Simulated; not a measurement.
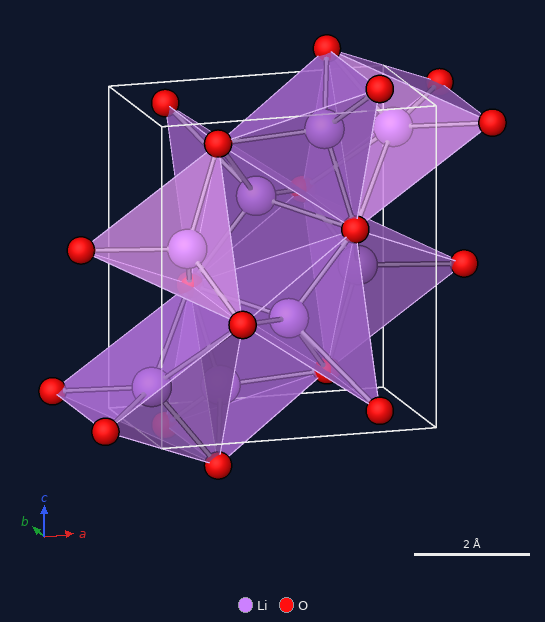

**Figure 1.** The structure as given in the input (polyhedral view of the cell of the calculation, seen slightly off an axis; polyhedra are completed across the faces of the cell).

# Single-point calculation, with input and output: Li₂O

Li₂O (Pnma, 12 atoms in the cell), computed with DFT PBE, scalar-relativistic, plane waves, PAW, no spin polarisation.

The structure derives from a Materials Project entry. It belongs to a series of runs on one base structure; here: structure listed in a database for this formula (Pnma, No. 62).

Input file
```yaml
crystal:
  lattice:
    - [5.0445717, 0.0, 0.0]
    - [0.0, 3.08088234, 0.0]
    - [0.0, 0.0, 5.81651896]
  atoms:
    - { symbol: Li, position: [0.01154527, 0.25, 0.15931657] }
    - { symbol: Li, position: [0.14113996, 0.25, 0.57979029] }
    - { symbol: Li, position: [0.35886004, 0.75, 0.07979029] }
    - { symbol: Li, position: [0.48845473, 0.75, 0.65931657] }
    - { symbol: Li, position: [0.51154527, 0.25, 0.34068343] }
    - { symbol: Li, position: [0.64113996, 0.25, 0.92020971] }
    - { symbol: Li, position: [0.85886004, 0.75, 0.42020971] }
    - { symbol: Li, position: [0.98845473, 0.75, 0.84068343] }
    - { symbol: O, position: [0.24646164, 0.75, 0.3996299] }
    - { symbol: O, position: [0.25353836, 0.25, 0.8996299] }
    - { symbol: O, position: [0.74646164, 0.75, 0.1003701] }
    - { symbol: O, position: [0.75353836, 0.25, 0.6003701] }
basis:
  ecutwfc: 420
kpoints:
  mp_grid: { grid: [4, 6, 4] }
hamiltonian:
  xc: pbe
scf:
  occupations: { method: gaussian, width: 0.1 }
  lower_state_search: "off"
output:
  forces: true
  stress: true
  eigenvalues: true
```

Run on 1 thread of Intel Xeon (Granite Rapids), 176 GiB of memory available, shared host.

Launched with:
```bash
dft run input.yaml --threads 1 --pin off --max-ram 2560MiB --backend cpu --events-out ev --progress --plain --runs-dir out
```

Log
```
Engine: dft, x86_64-unknown-linux-gnu
Pseudopotentials: kind: paw
Pseudopotential: Li, paw, valence charge 3, recommended cutoff 420 eV (normal), Li.paw
Pseudopotential: O, paw, valence charge 6, recommended cutoff 420 eV (normal), O.paw
Functional definition: PBE
  parameter kappa = 0.804
  parameter beta = 0.06672455060314922
  exchange = pbe_x(kappa = kappa, mu = beta*pi^2/3)
  correlation = pbe_c(beta = beta)
Crystal: 12 atoms, lattice volume = 90.399 Å³
Basis set: ecut = 420 eV, 1773 PW (Γ), exchange–correlation on 72×48×80 points (8 copies of the dense FFT grid, shifted against one another)
Bands: 36, of which v1, the nominal top of the filled ones, is band 24 counted from 1 (23 counted from 0)
Symmetry: 8 space group operations
Space group: Pnma (ITA 62), of the structure as read, at distance tolerance 4.5e-5 Å
k-points: 36 of 96
Non-local potential: Li, projectors of the file, l = 0: 3, l = 1: 2, l = 2: 1
Non-local potential: O, projectors of the file, l = 0: 2, l = 1: 2, l = 2: 1
PAW form: soft (Blöchl's): semilocal exchange-correlation on the pseudo side does not see the compensation charge
PAW one-centre angular grid: Li, 110 points (default); XC on 64 Gauss nodes
PAW one-centre angular grid: O, 110 points (default); XC on 64 Gauss nodes
Initial density: superposition of atomic densities (neutral atoms: chi_scale 0, normalization atom), corrected by the library's trained network
Initial wavefunctions: pseudopotential atomic-orbital guess
Functional: x = pbe(κ = 0.804, μ = 0.2195149727645171), c = pbe(β = 0.06672455060314922)
SCF iter   1: F=—  HF=-3918.369657 eV  |F-HF|=—  |Δ(HF+E_count)|=         —  Δρ=1.04e-3  dr2=8.52e-4  ethr=1.77e-3  ⟨swp⟩=9.0  Hψ=6517  notcnv=0  defer=20
preconditioner: auto → Resta (q_TF=auto, 2.455 Å⁻¹)  ε∞=3.2  [insulator: Δε(μ)=5.806 eV  Ē_g=14.990 eV  σ=0.100 eV  W_gap=1.00  n_scr=20 (ndim 8)  ℏωp=22.1 eV  f_vac=0.000  D(μ)=0.00/eV (n_scr^D=0)  ε∞_Penn≈3.2]
SCF iter   2: F=—  HF=-3918.369189 eV  |F-HF|=—  |Δ(HF+E_count)|=   4.68e-4  Δρ=5.54e-4  dr2=2.45e-4  ethr=1.78e-6  ⟨swp⟩=2.3  Hψ=2183  notcnv=0  defer=25
SCF iter   3: F=—  HF=-3918.369314 eV  |F-HF|=—  |Δ(HF+E_count)|=   1.25e-4  Δρ=9.68e-5  dr2=8.15e-6  ethr=5.11e-7  ⟨swp⟩=2.0  Hψ=1537  notcnv=0
automatic band count: iteration 3 solves 33 bands in place of 36: the levels show a gap, and the empty bands left out lie too high to hold charge; the band table lists the bands solved (type scf.n_extra_bands for more)
SCF iter   4: F=—  HF=-3918.369084 eV  |F-HF|=—  |Δ(HF+E_count)|=   2.30e-4  Δρ=2.67e-5  dr2=5.22e-7  ethr=1.70e-8  ⟨swp⟩=2.0  Hψ=1812  notcnv=0
iter 5 did not close the SCF: its close was put off for the readings that it lacked (scf_convergence_deferred on its scf_iter line)
SCF iter   5: F=-3918.369084 eV  HF=-3918.369084 eV  |F-HF|=1.49e-9  |Δ(HF+E_count)|=   4.08e-7  Δρ=5.87e-6  dr2=2.94e-8  ethr=1.09e-9  ⟨swp⟩=2.5  Hψ=1711  notcnv=0
SCF iter   6: F=-3918.369084 eV  HF=-3918.369084 eV  |F-HF|=2.96e-11  |Δ(HF+E_count)|=   9.58e-9  Δρ=1.08e-6  dr2=1.16e-9  ethr=6.13e-11  ⟨swp⟩=5.1  Hψ=4369  notcnv=0
SCF 1 converged in 6 iterations: F = -3918.369084 eV  dr2 = 1.16e-9
  greatest PAW one-centre occupation: 1.000 electrons in one spin orbital (limit 2), on the Li atom at site 6 (counted from 0), in its partial waves of l = 0
```

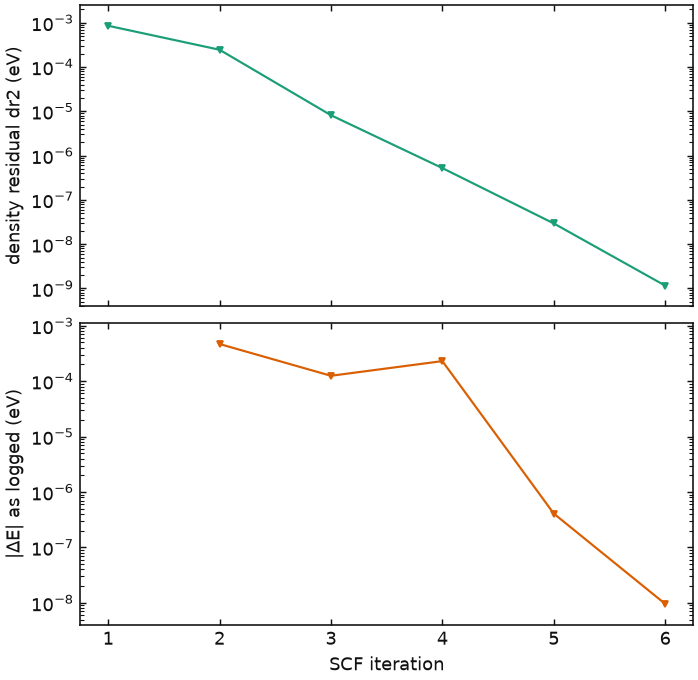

**Figure 2.** Convergence of the self-consistent field: density residual dr2 and size of the energy change against the SCF iteration. The residual falls at every step.

```
SCF converged after 6 iterations
Free energy (F): -3918.369084 eV
Harris-Foulkes:  -3918.369084 eV  (|F-HF|=2.96e-11)
Internal energy: -3918.369084 eV  (E = F + TS)
E sigma→0 (E₀):  -3918.369084 eV
Fermi energy:    6.839887 eV
--- Per-component energies (eV) ---
  E_band       = -661.015462
  E_kinetic    = 893.524482
  E_local      = -2094.190495  (includes V_loc(G=0)·N_el)
  E_nonlocal   = -72.108403
  E_hartree    = 678.602410
  E_xc         = -391.375495
  E_vxc        = -501.023864  (∫ρ·V_xc dr)
  E_paw        = -800.974425  (= ΣΔE_a)
  E_vpaw       = -244.431171  (= ΣTr[D̂ρ^β])
  E_aug_tail   = 0.009992  (compensation charges beyond the density's cutoff)
  E_ewald      = -2131.857151
  E_smearing   = -0.000000  (= −TS)
  E_closure    = -0.000000  (closes the sum)
  Σ components = -3918.369084   (vs F -3918.369084, Δ=0.00e0)
--- Forces (eV/Å), atoms counted from 1 ---
  atom   1  Li     0.00538167     0.00000000     0.00383562
  atom   2  Li     0.01127074    -0.00000000    -0.00550076
  atom   3  Li    -0.01127074    -0.00000000    -0.00550076
  atom   4  Li    -0.00538167     0.00000000     0.00383562
  atom   5  Li     0.00538167    -0.00000000    -0.00383562
  atom   6  Li     0.01127074     0.00000000     0.00550076
  atom   7  Li    -0.01127074     0.00000000     0.00550076
  atom   8  Li    -0.00538167    -0.00000000    -0.00383562
  atom   9  O     -0.01687052     0.00000000    -0.00403632
  atom  10  O      0.01687052    -0.00000000    -0.00403632
  atom  11  O     -0.01687052     0.00000000     0.00403632
  atom  12  O      0.01687052    -0.00000000     0.00403632
  max |Σ_I F_I| component: 1.04e-17 eV/Å
--- Stress (GPa, compression-positive) ---
        3.612240       0.000000      -0.000000
        0.000000       3.626430       0.000000
       -0.000000       0.000000       3.377291
  P = ⅓ Tr σ = 3.5387 GPa (35.387 kbar)
--- Band table (eV; the first three rows and the last of 36) ---
  k-point 0: bands = ["-39.6747", "-39.6251", "-39.5778", "-39.5515", "-38.9117", "-38.8976", "-38.7950", "-38.7908", "-11.8904", "-11.5839", "-11.5560", "-11.5221", "0.8599", "1.2878", "1.7633", "2.0175", "2.6380", "2.6688", "2.9646", "3.5431", "3.7327", "3.7416", "3.8683", "3.9334", "9.7464", "10.9661", "12.0708", "12.3354", "12.7853", "14.1002", "14.4875", "15.3432", "15.5022"]
  k-point 1: bands = ["-39.6677", "-39.6327", "-39.5738", "-39.5553", "-38.9094", "-38.8995", "-38.7943", "-38.7914", "-11.8607", "-11.6713", "-11.5129", "-11.5096", "0.9721", "1.4514", "1.6875", "2.0299", "2.6202", "2.7421", "3.0380", "3.3541", "3.4174", "3.7713", "3.8352", "3.8945", "10.0830", "11.3936", "11.5731", "12.4305", "12.7452", "14.1241", "14.4127", "14.9527", "15.7167"]
  k-point 2: bands = ["-39.6505", "-39.6505", "-39.5645", "-39.5645", "-38.9042", "-38.9042", "-38.7929", "-38.7929", "-11.7796", "-11.7796", "-11.4987", "-11.4987", "1.2689", "1.2689", "1.9521", "1.9521", "2.6918", "2.6918", "3.0170", "3.0170", "3.5273", "3.5273", "3.8534", "3.8534", "10.8094", "10.8094", "12.1237", "12.1237", "13.1912", "13.1912", "14.7736", "14.7736", "15.9214"]
  k-point 35: bands = ["-39.5931", "-39.5931", "-39.5931", "-39.5931", "-38.8467", "-38.8467", "-38.8467", "-38.8467", "-11.4655", "-11.4655", "-11.4655", "-11.4655", "1.0563", "1.0563", "1.0563", "1.0563", "2.6444", "2.6444", "2.6444", "2.6444", "3.0035", "3.0035", "3.0035", "3.0035", "10.9361", "10.9361", "10.9361", "10.9361", "13.6666", "13.6666", "13.6666", "13.6666", "17.0905"]
```

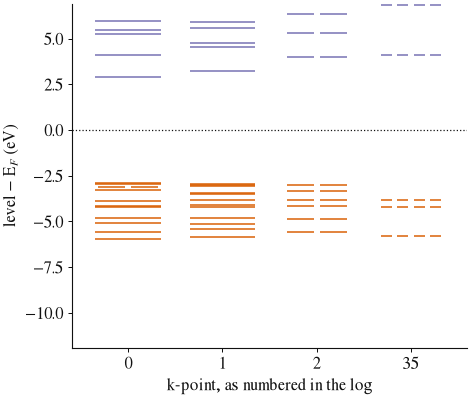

**Figure 3.** Kohn–Sham levels near the Fermi level (dotted) at the few k-points that the log prints; levels within 0.02 eV of each other stand side by side. Among these points the highest filled and lowest empty levels are 5.81 eV apart, which is the gap on the mesh.

Results in brief

- outcome: converged
- space group (tolerance 0.01 Å): Pnma (62)
- electrons treated: 48
- free energy: −3918.3691 eV
- Fermi energy: 6.840 eV
- gap on the k-point mesh: 5.81 eV
- pressure: 3.54 GPa
- largest force (length of the vector): 0.017 eV/Å
- wall time: 3.5 s
- peak memory: 0.4 GiB
